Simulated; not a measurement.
# Single-point calculation of NbW

- system: NbW (Cmmm, 2 atoms in the cell)
- method: DFT LDA, scalar-relativistic, plane waves, PAW, no spin polarisation

The structure derives from a Materials Project entry. It belongs to a series of runs on one base structure; here: as before, with the keys of group bands set back to the reference's.

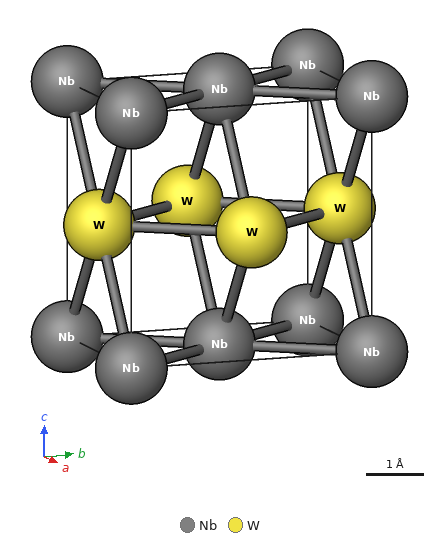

The structure (ball-and-stick view of the cell 2 times as large as that of the calculation, set on its symmetry axes, seen slightly off an axis). Near neighbours in the crystal (not all of them lie inside the picture): Nb has 4 Nb at 2.79 Å and 4 W at 2.81 Å; W has 4 Nb at 2.81 Å and 4 W at 2.79 Å.

## Summary

```tsv
quantity	value
outcome	converged
space group (tolerance 0.01 Å)	Cmmm (65)
electrons treated	27
free energy	−14548.5607 eV
Fermi energy	19.839 eV
gap on the k-point mesh	none (metallic)
pressure	−23.15 GPa
largest force (length of the vector)	under 0.001 eV/Å
hardware	1 thread of an x86-64 CPU, shared host
wall time	2.7 s
peak memory	0.28 GiB
```

## Notes

The program warns: the cutoff is below the recommended one. Spin–orbit coupling is left out, which matters for W.

## Input
```yaml
crystal:
  lattice:
    - [1.61742925, -2.2736268592, 0.0]
    - [1.61742925, 2.2736268592, 0.0]
    - [0.0, 0.0, 4.5984946638]
  atoms:
    - { symbol: Nb, position: [0.0, 0.0, 0.0] }
    - { symbol: W, position: [0.5, 0.5, 0.5] }
basis:
  ecutwfc: 160
kpoints:
  mp_grid: { grid: [6, 6, 4] }
hamiltonian:
  xc: lda
scf:
  occupations: { method: gaussian, width: 0.1 }
  max_iter: 20
output:
  forces: true
  stress: true
  eigenvalues: true
```

Command:
```bash
dft run input.yaml --threads 1 --pin off --max-ram 1331MiB --backend cpu --events-out ev --progress --plain --runs-dir out
```

## Log
```
Warning: basis.ecutwfc = 160 eV is below the records' recommended 420 eV, and the density's cutoff is lower with it unless basis.ecutrho_ratio is high enough to keep the records' density cutoff: compare with a run at a higher cutoff
Engine: dft, x86_64-unknown-linux-gnu
Pseudopotentials: kind: paw
Pseudopotential: Nb, paw, valence charge 13, recommended cutoff 420 eV (normal), Nb.paw
Pseudopotential: W, paw, valence charge 14, recommended cutoff 420 eV (normal), W.paw
Functional definition: SPW92
  exchange = slater_x
  correlation = pw_c
Crystal: 2 atoms, lattice volume = 33.821 Å³
Basis set: ecut = 160 eV, 155 PW (Γ)
Bands: 18, of which v1, the nominal top of the filled ones, is band 14 counted from 1 (13 counted from 0)
Symmetry: 8 space group operations
Space group: Cmmm (ITA 65), of the structure as read, at distance tolerance 3.2e-5 Å
k-points: 39 of 144
Non-local potential: Nb, projectors of the file, l = 0: 3, l = 1: 2, l = 2: 2, l = 3: 1
Non-local potential: W, projectors of the file, l = 0: 3, l = 1: 2, l = 2: 2, l = 3: 1
PAW form: soft (Blöchl's): semilocal exchange-correlation on the pseudo side does not see the compensation charge
PAW frozen core: Nb, regenerated for the run's functional, and the local potential with it (the file was generated under x = pbe(κ = 0.804, μ = 0.2195149727645171), c = pbe(β = 0.06672455060314922))
PAW frozen core: W, regenerated for the run's functional, and the local potential with it (the file was generated under x = pbe(κ = 0.804, μ = 0.2195149727645171), c = pbe(β = 0.06672455060314922))
PAW one-centre angular grid: Nb, 590 points (default); XC on 64 Gauss nodes
PAW one-centre angular grid: W, 590 points (default); XC on 64 Gauss nodes
Initial density: superposition of atomic densities (neutral atoms: chi_scale 0, normalization atom), corrected by the library's trained network
Initial wavefunctions: pseudopotential atomic-orbital guess
Functional: x = slater, c = lda
SCF iter   1: F=—  HF=-14550.936599 eV  |F-HF|=—  |Δ(HF+E_count)|=         —  Δρ=1.51e-1  dr2=4.11e0  ethr=1.77e-3  ⟨swp⟩=4.3  Hψ=3005  notcnv=0
preconditioner: auto → none  [metal: Δε(μ)=0.009 eV  Ē_g=5.494 eV  σ=0.100 eV  W_gap=0.05  n_scr=6 (ndim 8)  ℏωp=21.2 eV  f_vac=0.000  D(μ)=1.79/eV (n_scr^D=22)  sad-step TF]
SCF iter   2: F=—  HF=-14549.331045 eV  |F-HF|=—  |Δ(HF+E_count)|=    1.61e0  Δρ=8.55e-2  dr2=1.33e0  ethr=1.77e-3  ⟨swp⟩=2.0  Hψ=1702  notcnv=0  defer=14
SCF iter   3: F=—  HF=-14548.560832 eV  |F-HF|=—  |Δ(HF+E_count)|=   7.70e-1  Δρ=2.63e-3  dr2=1.38e-3  ethr=1.77e-3  ⟨swp⟩=2.0  Hψ=1376  notcnv=0  defer=14
SCF iter   4: F=—  HF=-14548.560907 eV  |F-HF|=—  |Δ(HF+E_count)|=   7.47e-5  Δρ=9.00e-4  dr2=7.69e-4  ethr=5.11e-6  ⟨swp⟩=2.0  Hψ=1314  notcnv=0  defer=13
SCF iter   5: F=—  HF=-14548.560728 eV  |F-HF|=—  |Δ(HF+E_count)|=   1.79e-4  Δρ=2.16e-4  dr2=3.42e-5  ethr=2.85e-6  ⟨swp⟩=2.1  Hψ=902  notcnv=0  defer=13
SCF iter   6: F=—  HF=-14548.560719 eV  |F-HF|=—  |Δ(HF+E_count)|=   9.11e-6  Δρ=3.68e-5  dr2=5.21e-7  ethr=1.26e-7  ⟨swp⟩=1.8  Hψ=891  notcnv=0  defer=13
SCF iter   7: F=-14548.560719 eV  HF=-14548.560719 eV  |F-HF|=2.51e-9  |Δ(HF+E_count)|=   1.09e-7  Δρ=4.09e-6  dr2=3.94e-9  ethr=3.70e-10  ⟨swp⟩=5.2  Hψ=2267  notcnv=0
SCF 1 converged in 7 iterations: F = -14548.560719 eV  dr2 = 3.94e-9
  greatest PAW one-centre occupation: 1.119 electrons in one spin orbital (limit 2), on the Nb atom at site 0 (counted from 0), in its partial waves of l = 1
SCF converged after 7 iterations
Free energy (F): -14548.560719 eV
Harris-Foulkes:  -14548.560719 eV  (|F-HF|=2.51e-9)
Internal energy: -14548.551238 eV  (E = F + TS)
E sigma→0 (E₀):  -14548.555979 eV
Entropy (-TS):   -0.009481 eV (-4.741 meV/atom)
Fermi energy:    19.839296 eV
--- Per-component energies (eV) ---
  E_band       = -178.599174
  E_kinetic    = 829.147245
  E_local      = -1236.602896  (includes V_loc(G=0)·N_el)
  E_nonlocal   = 110.339034
  E_hartree    = 393.195824
  E_xc         = -433.914567
  E_vxc        = -446.326243  (∫ρ·V_xc dr)
  E_paw        = -11256.592642  (= ΣΔE_a)
  E_vpaw       = -221.545378  (= ΣTr[D̂ρ^β])
  E_aug_tail   = -0.002543  (compensation charges beyond the density's cutoff)
  E_ewald      = -2954.829539
  E_core_change = 0.708847  (= ΣΔE_core)
  E_smearing   = -0.009481  (= −TS)
  E_closure    = 0.000000  (closes the sum)
  Σ components = -14548.560719   (vs F -14548.560719, Δ=0.00e0)
--- Forces (eV/Å), atoms counted from 1 ---
  atom   1  Nb     0.00000000     0.00000000     0.00000000
  atom   2  W      0.00000000     0.00000000     0.00000000
  max |Σ_I F_I| component: 0.00e0 eV/Å
--- Stress (GPa, compression-positive) ---
      -20.167046       0.000000       0.000000
        0.000000     -28.162556       0.000000
        0.000000       0.000000     -21.106433
  P = ⅓ Tr σ = -23.1453 GPa (-231.453 kbar)
--- Band table (eV; the first three rows and the last of 39) ---
  k-point 0: bands = ["-57.4169", "-37.0689", "-19.3276", "-18.6323", "-18.6077", "-11.8398", "-11.1696", "-10.9964", "11.9252", "15.2442", "17.5846", "19.7623", "19.8053", "19.8843", "22.0711", "22.1505", "22.1631", "23.2890"]
  k-point 1: bands = ["-57.4184", "-37.0697", "-19.1844", "-18.8770", "-18.5169", "-11.8443", "-11.3190", "-10.9365", "12.5494", "15.2853", "17.8710", "19.4218", "19.4983", "20.2841", "20.6491", "21.8025", "22.2201", "22.8179"]
  k-point 2: bands = ["-57.3850", "-37.0646", "-18.8363", "-18.4612", "-18.0778", "-11.4619", "-11.2987", "-10.6934", "13.5834", "15.4131", "18.2516", "18.9998", "19.0370", "19.5927", "21.8940", "21.9243", "22.5940", "22.6089"]
  k-point 38: bands = ["-57.3304", "-36.8239", "-19.4325", "-19.2609", "-18.6196", "-12.3106", "-11.7277", "-11.5042", "16.1236", "16.6790", "17.3709", "17.6918", "19.9195", "20.2584", "20.5113", "21.2816", "26.1543", "26.7487"]
```

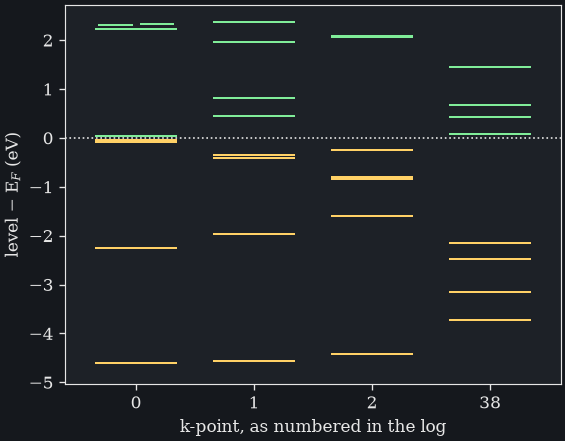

Kohn–Sham levels near the Fermi level (dotted) at the few k-points that the log prints; levels within 0.02 eV of each other stand side by side. The system is metallic on the full mesh.
